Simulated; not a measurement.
# C3H7Ga: a spread of methods and bases

Aim: run C3H7Ga under a spread of inputs, and see what each costs and gives.

Computed with an electronic-structure code, Gaussian basis. Level: the settings change from run to run.

### Step 1. The relaxed structure

The geometry comes from an earlier relaxation with PBE0-D4 in a triple-zeta def2 set; it is a stationary point, not always the lowest conformer.

SMILES `C=C[CH2][GaH2]`, 11 atoms, charge 0, spin multiplicity 1.

Atoms are counted from 1 here; the program's logs count them from 0.

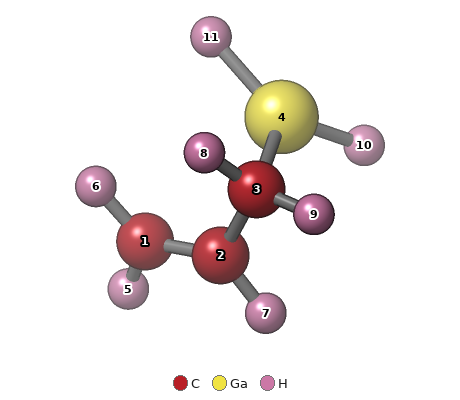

The structure; carbon red, gallium yellow, hydrogen pink; atoms are numbered from 1 in the order of the file.

### Step 2. r2SCAN/ANO-RCC-VTZP

Options: charge -1, multiplicity 2, restricted open-shell orbitals, D3(BJ) with three-body dispersion, high accuracy.

in.yaml

```yaml
crystal:
  periodic: [false, false, false]
  atoms:
    - {symbol: C, position_ang: [-0.642713, 1.292495, -0.177310]}
    - {symbol: C, position_ang: [-0.898632, -0.030427, -0.045515]}
    - {symbol: C, position_ang: [-0.188457, -0.940462, 0.854755]}
    - {symbol: Ga, position_ang: [1.316604, -0.494937, -0.424857]}
    - {symbol: H, position_ang: [-1.110048, 1.873790, -0.961523]}
    - {symbol: H, position_ang: [-0.040573, 1.829978, 0.547984]}
    - {symbol: H, position_ang: [-1.532590, -0.492198, -0.800523]}
    - {symbol: H, position_ang: [0.055882, -0.536045, 1.834074]}
    - {symbol: H, position_ang: [-0.582098, -1.949584, 0.896358]}
    - {symbol: H, position_ang: [1.338740, -1.136905, -1.847838]}
    - {symbol: H, position_ang: [2.349185, 0.527295, 0.145097]}
basis:
  gaussian: {orbitals: ANO-RCC-VTZP}
total_charge: -1
magnetization: {spin_polarized: false, initial_magnetization: 1}
hamiltonian: {xc: {name: r2SCAN}, dispersion: d3bjatm}
accuracy: high
output: {forces: true}
```

Launch:

```
$ dft run in.yaml --threads 4 --pin off --events-out ev --progress --plain --max-ram 10444MiB
```

Standard output, cut to the lines that bear on the results:

```text
Functional definition: r2SCAN
  name "r2SCAN"
  cite "Furness, Kaplan, Ning, Perdew & Sun, J. Phys. Chem. Lett. 11, 8208 (2020) doi:10.1021/acs.jpclett.0c02405"
  cite "Furness, Kaplan, Ning, Perdew & Sun, J. Phys. Chem. Lett. 11, 9248 (2020) doi:10.1021/acs.jpclett.0c03077"
  parent r2scan
[...]
4429 factors; integrals over basis functions are off by at most 4.4e-9 eV
[...]
mean field -56119.23750374 eV, -2062.3439392769 hartree, gradient 3.8e-8 eV, S^2 0.750000; 12 other end points of the search recorded, 0 dependent functions left out
[...]
reference -56119.23753008 eV, -2062.3439402450 hartree; 29, 28 occupied and 202, 203 virtual orbitals, 4429 factors
Total energy: -56119.29628825 eV, -2062.3460995679 hartree
Relativity: scalar
Atom 0 at    -0.642713     1.292495    -0.177310 Å, force    -0.629538     1.066049     0.204864 eV/Å
Atom 1 at    -0.898632    -0.030427    -0.045515 Å, force     0.055910    -0.452261    -0.007851 eV/Å
Atom 2 at    -0.188457    -0.940462     0.854755 Å, force    -0.267830     0.068425    -0.095919 eV/Å
Atom 3 at     1.316604    -0.494937    -0.424857 Å, force     0.939878    -0.996410     0.042348 eV/Å
Atom 4 at    -1.110048     1.873790    -0.961523 Å, force     0.090047    -0.000352     0.017540 eV/Å
Atom 5 at    -0.040573     1.829978     0.547984 Å, force     0.028907     0.000593    -0.098498 eV/Å
Atom 6 at    -1.532590    -0.492198    -0.800523 Å, force     0.017851    -0.005402     0.001482 eV/Å
Atom 7 at     0.055882    -0.536045     1.834074 Å, force     0.019812     0.006077     0.005682 eV/Å
Atom 8 at    -0.582098    -1.949584     0.896358 Å, force     0.099152    -0.007207    -0.005541 eV/Å
Atom 9 at     1.338740    -1.136905    -1.847838 Å, force    -0.100951     0.198979     0.112432 eV/Å
Atom 10 at     2.349185     0.527295     0.145097 Å, force    -0.253238     0.121508    -0.176539 eV/Å
Dipole moment:     0.331138    -0.741682     0.336019 e Å
```

Run time: 99 s. Hardware: 4 threads of AMD EPYC 9R45, shared host; peak memory 2.3 GiB.

Largest force 1.370 eV/Å.

### Step 3. r2SCANh/aug-pcseg-2

Changes to in.yaml since step 2:

```diff
@@ -15,7 +15,3 @@
 basis:
-  gaussian: {orbitals: ANO-RCC-VTZP}
-total_charge: -1
-magnetization: {spin_polarized: false, initial_magnetization: 1}
-hamiltonian: {xc: {name: r2SCAN}, dispersion: d3bjatm}
-accuracy: high
-output: {forces: true}
+  gaussian: {orbitals: aug-pcseg-2}
+hamiltonian: {xc: {name: r2SCANh}}
```

The command is unchanged.

Standard output, cut to the lines that bear on the results:

```text
Functional definition: r2SCANh
  name "r2SCANh"
  cite "Bursch, Neugebauer, Ehlert & Grimme, J. Chem. Phys. 156, 134105 (2022) doi:10.1063/5.0086040"
  cite "Furness, Kaplan, Ning, Perdew & Sun, J. Phys. Chem. Lett. 11, 8208 (2020) doi:10.1021/acs.jpclett.0c02405"
  cite "Furness, Kaplan, Ning, Perdew & Sun, J. Phys. Chem. Lett. 11, 9248 (2020) doi:10.1021/acs.jpclett.0c03077"
  parent r2scan
[...]
1486 factors; their error is unknown
[...]
mean field -55601.43370795 eV, -2043.3150007616 hartree, gradient 1.3e-5 eV, S^2 0.000000; 0 other end points of the search recorded, 0 dependent functions left out
reference -55601.43372876 eV, -2043.3150015264 hartree; 28, 28 occupied and 330, 330 virtual orbitals, 1486 factors
Total energy: -55601.43372876 eV, -2043.3150015264 hartree
```

Wall time 3.2 s (4 threads of AMD EPYC 9R45, shared host); peak memory 1 GiB.

### Step 4. rPW86-PBE/cc-pVTZ-DK

This run has the search for lower states set to full.

Changes to in.yaml since step 3:

```diff
@@ -15,3 +15,5 @@
 basis:
-  gaussian: {orbitals: aug-pcseg-2}
-hamiltonian: {xc: {name: r2SCANh}}
+  gaussian: {orbitals: cc-pVTZ-DK}
+hamiltonian: {xc: {name: rPW86-PBE}}
+scf: {lower_state_search: full}
+output: {forces: true}
```

Same command.

Standard output, cut to the lines that bear on the results:

```text
Functional definition: rPW86-PBE
  name "rPW86-PBE"
  cite "Murray, Lee & Langreth, J. Chem. Theory Comput. 5, 2754 (2009) doi:10.1021/ct900365q"
  cite "Perdew, Burke & Ernzerhof, Phys. Rev. Lett. 77, 3865 (1996) doi:10.1103/PhysRevLett.77.3865"
  parent pbe
[...]
1285 factors; their error is unknown
[...]
mean field -56153.99505305 eV, -2063.6212556546 hartree, gradient 3.3e-5 eV, S^2 0.000000; 0 other end points of the search recorded, 0 dependent functions left out
[...]
reference -56153.99517319 eV, -2063.6212600696 hartree; 28, 28 occupied and 203, 203 virtual orbitals, 1285 factors
Total energy: -56153.99517319 eV, -2063.6212600696 hartree
Relativity: scalar
Atom 0 at    -0.642713     1.292495    -0.177310 Å, force    -0.033373     0.480435    -0.031890 eV/Å
Atom 1 at    -0.898632    -0.030427    -0.045515 Å, force    -0.250155    -0.251439    -0.049831 eV/Å
Atom 2 at    -0.188457    -0.940462     0.854755 Å, force    -0.125400    -0.121658     0.242809 eV/Å
Atom 3 at     1.316604    -0.494937    -0.424857 Å, force     0.487701    -0.140305    -0.197514 eV/Å
Atom 4 at    -1.110048     1.873790    -0.961523 Å, force    -0.024057     0.070293    -0.047764 eV/Å
Atom 5 at    -0.040573     1.829978     0.547984 Å, force     0.025063     0.064896     0.036970 eV/Å
Atom 6 at    -1.532590    -0.492198    -0.800523 Å, force    -0.051105    -0.044399    -0.047886 eV/Å
Atom 7 at     0.055882    -0.536045     1.834074 Å, force     0.032825    -0.001685     0.077822 eV/Å
Atom 8 at    -0.582098    -1.949584     0.896358 Å, force     0.008464    -0.087382     0.008364 eV/Å
Atom 9 at     1.338740    -1.136905    -1.847838 Å, force    -0.014464     0.046381     0.037272 eV/Å
Atom 10 at     2.349185     0.527295     0.145097 Å, force    -0.055499    -0.015139    -0.028352 eV/Å
Dipole moment:    -0.198485    -0.019605     0.081643 e Å
```

It took 2 s on 4 threads of AMD EPYC 9R45, shared host.

Largest force 0.545 eV/Å, dipole 1.04 D.

### Step 5. B97/STO-3G

Set apart from the defaults: multiplicity 3, atoms shaken by 0.03 Å, relativity set to scalar.

in.yaml

```yaml
crystal:
  periodic: [false, false, false]
  atoms:
    - {symbol: C, position_ang: [-0.674054, 1.296274, -0.175955]}
    - {symbol: C, position_ang: [-0.909653, -0.064376, -0.018454]}
    - {symbol: C, position_ang: [-0.171748, -0.948975, 0.804686]}
    - {symbol: Ga, position_ang: [1.299185, -0.492947, -0.392863]}
    - {symbol: H, position_ang: [-1.056080, 1.883520, -0.946526]}
    - {symbol: H, position_ang: [-0.089556, 1.836099, 0.479324]}
    - {symbol: H, position_ang: [-1.545641, -0.532361, -0.806873]}
    - {symbol: H, position_ang: [0.050588, -0.531429, 1.812764]}
    - {symbol: H, position_ang: [-0.588766, -1.991673, 0.857002]}
    - {symbol: H, position_ang: [1.340115, -1.124427, -1.845510]}
    - {symbol: H, position_ang: [2.328269, 0.532376, 0.112777]}
basis:
  gaussian: {orbitals: STO-3G}
magnetization: {spin_polarized: true, initial_magnetization: 2}
hamiltonian: {xc: {name: B97}, pseudopotentials: {relativity: scalar}}
output: {forces: true}
```

Launched as before.

Standard output, cut to the lines that bear on the results:

```text
Functional definition: B97
  name "B97"
  cite "Becke, J. Chem. Phys. 107, 8554 (1997) doi:10.1063/1.475007"
[...]
      + integral(e_c_pw_opposite_spin*poly(b97_u_opposite, cos0, cos1, cos2))
486 factors; integrals over basis functions are off by at most 8.0e-5 eV
[...]
mean field -55343.55164907 eV, -2033.8380098967 hartree, gradient 5.6e-7 eV, S^2 2.035241; 6 other end points of the search recorded, 0 dependent functions left out
[...]
reference -55343.55166568 eV, -2033.8380105069 hartree; 29, 27 occupied and 11, 13 virtual orbitals, 486 factors
Total energy: -55343.55166568 eV, -2033.8380105069 hartree
Relativity: scalar
Atom 0 at    -0.674054     1.296274    -0.175955 Å, force    -2.100255    -0.474957     0.800886 eV/Å
Atom 1 at    -0.909653    -0.064376    -0.018454 Å, force    -1.484466     1.859060    -3.966288 eV/Å
Atom 2 at    -0.171748    -0.948975     0.804686 Å, force     1.928645    -2.127174     2.714353 eV/Å
Atom 3 at     1.299185    -0.492947    -0.392863 Å, force     2.090194    -2.092555    -1.186095 eV/Å
Atom 4 at    -1.056080     1.883520    -0.946526 Å, force    -1.288981     0.898185    -1.975931 eV/Å
Atom 5 at    -0.089556     1.836099     0.479324 Å, force     1.862952     1.335109     2.192402 eV/Å
Atom 6 at    -1.545641    -0.532361    -0.806873 Å, force     0.127747     0.115785     0.395128 eV/Å
Atom 7 at     0.050588    -0.531429     1.812764 Å, force    -0.176170    -0.453556    -0.311481 eV/Å
Atom 8 at    -0.588766    -1.991673     0.857002 Å, force     0.657913     0.919007     0.006496 eV/Å
Atom 9 at     1.340115    -1.124427    -1.845510 Å, force    -0.224785     0.791425     1.800292 eV/Å
Atom 10 at     2.328269     0.532376     0.112777 Å, force    -1.392793    -0.770328    -0.469762 eV/Å
Dipole moment:    -0.267676     0.020163     0.042943 e Å
```

Run time: 4.3 s. Hardware: 4 threads of AMD EPYC 9R45, shared host.

Largest force 4.625 eV/Å, dipole 1.31 D, ⟨S²⟩ 2.035.

### Step 6. wB97X/def2-TZVPD

This run has charge +1, multiplicity 2, coordinates scaled by 1.25, the search for lower states set to off.

in.yaml

```yaml
crystal:
  periodic: [false, false, false]
  atoms:
    - {symbol: C, position_ang: [-0.803391, 1.615619, -0.221638]}
    - {symbol: C, position_ang: [-1.123290, -0.038034, -0.056894]}
    - {symbol: C, position_ang: [-0.235571, -1.175578, 1.068444]}
    - {symbol: Ga, position_ang: [1.645755, -0.618671, -0.531071]}
    - {symbol: H, position_ang: [-1.387560, 2.342238, -1.201904]}
    - {symbol: H, position_ang: [-0.050716, 2.287473, 0.684979]}
    - {symbol: H, position_ang: [-1.915737, -0.615247, -1.000654]}
    - {symbol: H, position_ang: [0.069852, -0.670056, 2.292592]}
    - {symbol: H, position_ang: [-0.727623, -2.436980, 1.120447]}
    - {symbol: H, position_ang: [1.673425, -1.421131, -2.309798]}
    - {symbol: H, position_ang: [2.936481, 0.659119, 0.181372]}
basis:
  gaussian: {orbitals: def2-TZVPD}
total_charge: 1
magnetization: {spin_polarized: true, initial_magnetization: 1}
hamiltonian: {xc: {name: wB97X}}
scf: {lower_state_search: off}
output: {forces: true}
```

Launched as before.

Standard output, cut to the lines that bear on the results:

```text
Functional definition: wB97X
  name "wB97X"
  cite "Chai & Head-Gordon, J. Chem. Phys. 128, 084106 (2008) doi:10.1063/1.2834918"
  cite "Becke, J. Chem. Phys. 107, 8554 (1997) doi:10.1063/1.475007"
[...]
  # The coefficients of nought are those of the uniform gas.
[...]
      + exact_x_lr(omega)
[...]
      + integral(e_c_pw_opposite_spin*poly(b97_u_opposite, 1, cos1, cos2, cos3, cos4))
[...]
1289 factors; their error is unknown
488 factors; integrals over basis functions are off by at most 1.0e-5 eV
[...]
mean field -55585.73678341 eV, -2042.7381494246 hartree, gradient 6.3e-6 eV, S^2 0.891236; 0 other end points of the search recorded, 0 dependent functions left out
[...]
reference -55585.73674305 eV, -2042.7381479414 hartree; 28, 27 occupied and 200, 201 virtual orbitals, 1289 factors
Total energy: -55585.73674305 eV, -2042.7381479414 hartree
[...]
Atom 2 at    -0.235571    -1.175578     1.068444 Å, force    -2.940483     1.635065     0.391414 eV/Å
Atom 3 at     1.645755    -0.618671    -0.531071 Å, force     1.098313     0.714595    -1.264190 eV/Å
Atom 4 at    -1.387560     2.342238    -1.201904 Å, force     1.952445    -2.790123     3.476697 eV/Å
Atom 5 at    -0.050716     2.287473     0.684979 Å, force    -2.621426    -2.555344    -3.161911 eV/Å
Atom 6 at    -1.915737    -0.615247    -1.000654 Å, force     2.936680     2.018355     3.225805 eV/Å
Atom 7 at     0.069852    -0.670056     2.292592 Å, force    -0.870070    -1.568840    -4.372577 eV/Å
Atom 8 at    -0.727623    -2.436980     1.120447 Å, force     1.735913     4.422205    -0.485614 eV/Å
Atom 9 at     1.673425    -1.421131    -2.309798 Å, force    -0.212452     1.052999     2.801864 eV/Å
Atom 10 at     2.936481     0.659119     0.181372 Å, force    -2.074024    -1.965788    -0.821819 eV/Å
Dipole moment:    -0.540402     0.146776     0.203907 e Å
Checks for a lower state left out: stability, starts, cluster_reference, orbital_swaps, neighbouring_geometries, increment
```

It took 4.2 s on 4 threads of AMD EPYC 9R45, shared host; peak memory 0.88 GiB.

Largest force 4.867 eV/Å, ⟨S²⟩ 0.891. The spin excess of 0.14 shows a contaminated determinant.

### Step 7. B97M-V/def2-mTZVP

This run has the search for lower states set to off.

in.yaml

```yaml
crystal:
  periodic: [false, false, false]
  atoms:
    - {symbol: C, position_ang: [-0.642713, 1.292495, -0.177310]}
    - {symbol: C, position_ang: [-0.898632, -0.030427, -0.045515]}
    - {symbol: C, position_ang: [-0.188457, -0.940462, 0.854755]}
    - {symbol: Ga, position_ang: [1.316604, -0.494937, -0.424857]}
    - {symbol: H, position_ang: [-1.110048, 1.873790, -0.961523]}
    - {symbol: H, position_ang: [-0.040573, 1.829978, 0.547984]}
    - {symbol: H, position_ang: [-1.532590, -0.492198, -0.800523]}
    - {symbol: H, position_ang: [0.055882, -0.536045, 1.834074]}
    - {symbol: H, position_ang: [-0.582098, -1.949584, 0.896358]}
    - {symbol: H, position_ang: [1.338740, -1.136905, -1.847838]}
    - {symbol: H, position_ang: [2.349185, 0.527295, 0.145097]}
basis:
  gaussian: {orbitals: def2-mTZVP}
hamiltonian: {xc: {name: B97M-V}}
scf: {lower_state_search: off}
output: {forces: true}
```

The command is unchanged.

Standard output, cut to the lines that bear on the results:

```text
Functional definition: B97M-V
  name "B97M-V"
  cite "Mardirossian & Head-Gordon, J. Chem. Phys. 142, 074111 (2015) doi:10.1063/1.4907719"
  cite "Becke, J. Chem. Phys. 107, 8554 (1997) doi:10.1063/1.475007"
  cite "Vydrov & Van Voorhis, J. Chem. Phys. 133, 244103 (2010) doi:10.1063/1.3521275"
  # Of w^i u^j: cxij and so on, Table III.
[...]
  gx(w, u) = cx00 + cx01*u + cx02*u^2 + (cx10 + cx11*u)*w
  gss(w, u) = css00 + css02*u^2 + css10*w + (css32*w^3 + css42*w^4)*u^2
  gos(w, u) = cos00 + cos01*u + cos03*u^3 + cos10*w + cos32*w^3*u^2
[...]
      + integral(e_c_pw_mod_opposite_spin*gos(b97_w_opposite, b97_u_opposite)) + vv10(b, c)
[...]
1235 factors; their error is unknown
[...]
mean field -55592.90700593 eV, -2043.0016502421 hartree, gradient 2.6e-6 eV, S^2 0.000000; 0 other end points of the search recorded, 0 dependent functions left out
[...]
Atom 2 at    -0.188457    -0.940462     0.854755 Å, force     0.011227    -0.002915    -0.064048 eV/Å
Atom 3 at     1.316604    -0.494937    -0.424857 Å, force     0.024156    -0.099220     0.054472 eV/Å
Atom 4 at    -1.110048     1.873790    -0.961523 Å, force     0.072466    -0.045837     0.121302 eV/Å
Atom 5 at    -0.040573     1.829978     0.547984 Å, force    -0.096013    -0.043815    -0.089732 eV/Å
Atom 6 at    -1.532590    -0.492198    -0.800523 Å, force     0.094399     0.045286     0.062908 eV/Å
Atom 7 at     0.055882    -0.536045     1.834074 Å, force    -0.074569    -0.044455    -0.079135 eV/Å
Atom 8 at    -0.582098    -1.949584     0.896358 Å, force     0.015518     0.125602     0.036834 eV/Å
Atom 9 at     1.338740    -1.136905    -1.847838 Å, force     0.006105    -0.033199    -0.107189 eV/Å
Atom 10 at     2.349185     0.527295     0.145097 Å, force     0.077608     0.073465     0.021349 eV/Å
Dipole moment:    -0.207782    -0.030831     0.083089 e Å
Checks for a lower state left out: stability, starts, cluster_reference, orbital_swaps, neighbouring_geometries, increment
```

It took 1.2 s on 4 threads of AMD EPYC 9R45, shared host.

Largest force 0.149 eV/Å, dipole 1.09 D.

### Step 8. RPBE/def2-mTZVP

Set apart from the defaults: charge +1, multiplicity 2, restricted open-shell orbitals, coordinates scaled by 1.25, D3(BJ) with three-body dispersion, high accuracy.

in.yaml

```yaml
crystal:
  periodic: [false, false, false]
  atoms:
    - {symbol: C, position_ang: [-0.803391, 1.615619, -0.221638]}
    - {symbol: C, position_ang: [-1.123290, -0.038034, -0.056894]}
    - {symbol: C, position_ang: [-0.235571, -1.175578, 1.068444]}
    - {symbol: Ga, position_ang: [1.645755, -0.618671, -0.531071]}
    - {symbol: H, position_ang: [-1.387560, 2.342238, -1.201904]}
    - {symbol: H, position_ang: [-0.050716, 2.287473, 0.684979]}
    - {symbol: H, position_ang: [-1.915737, -0.615247, -1.000654]}
    - {symbol: H, position_ang: [0.069852, -0.670056, 2.292592]}
    - {symbol: H, position_ang: [-0.727623, -2.436980, 1.120447]}
    - {symbol: H, position_ang: [1.673425, -1.421131, -2.309798]}
    - {symbol: H, position_ang: [2.936481, 0.659119, 0.181372]}
basis:
  gaussian: {orbitals: def2-mTZVP}
total_charge: 1
magnetization: {spin_polarized: false, initial_magnetization: 1}
hamiltonian: {xc: {name: RPBE}, dispersion: d3bjatm}
accuracy: high
output: {forces: true}
```

The command is unchanged.

Standard output, cut to the lines that bear on the results:

```text
Functional definition: RPBE
  name "RPBE"
  cite "Hammer, Hansen & Nørskov, Phys. Rev. B 59, 7413 (1999) doi:10.1103/PhysRevB.59.7413"
  cite "Perdew, Burke & Ernzerhof, Phys. Rev. Lett. 77, 3865 (1996) doi:10.1103/PhysRevLett.77.3865"
[...]
2469 factors; integrals over basis functions are off by at most 1.3e-8 eV
[...]
mean field -55584.77958159 eV, -2042.7029729066 hartree, gradient 6.1e-8 eV, S^2 0.750000; 4 other end points of the search recorded, 0 dependent functions left out
[...]
reference -55584.77958644 eV, -2042.7029730849 hartree; 28, 27 occupied and 86, 87 virtual orbitals, 2469 factors
Total energy: -55586.00682336 eV, -2042.7480732099 hartree
Atom 0 at    -0.803391     1.615619    -0.221638 Å, force    -0.392990    -1.638504     0.562331 eV/Å
Atom 1 at    -1.123290    -0.038034    -0.056894 Å, force     1.127770     0.814411    -0.283016 eV/Å
Atom 2 at    -0.235571    -1.175578     1.068444 Å, force    -2.744988     1.383507     0.520389 eV/Å
Atom 3 at     1.645755    -0.618671    -0.531071 Å, force     0.684582     0.357011    -0.754896 eV/Å
Atom 4 at    -1.387560     2.342238    -1.201904 Å, force     1.693702    -2.427065     3.030595 eV/Å
Atom 5 at    -0.050716     2.287473     0.684979 Å, force    -2.269482    -2.220522    -2.760620 eV/Å
Atom 6 at    -1.915737    -0.615247    -1.000654 Å, force     2.508394     1.746159     2.727432 eV/Å
Atom 7 at     0.069852    -0.670056     2.292592 Å, force    -0.739842    -1.323745    -3.770755 eV/Å
Atom 8 at    -0.727623    -2.436980     1.120447 Å, force     1.486078     3.827091    -0.458555 eV/Å
Atom 9 at     1.673425    -1.421131    -2.309798 Å, force    -0.175548     0.549168     1.567704 eV/Å
Atom 10 at     2.936481     0.659119     0.181372 Å, force    -1.177675    -1.067510    -0.380606 eV/Å
Dipole moment:    -0.585133     0.225215     0.185314 e Å
```

It took 3 s on 4 threads of AMD EPYC 9R45, shared host; peak memory 0.48 GiB.

Largest force 4.236 eV/Å.

(Part 1 of 2 ends here.)
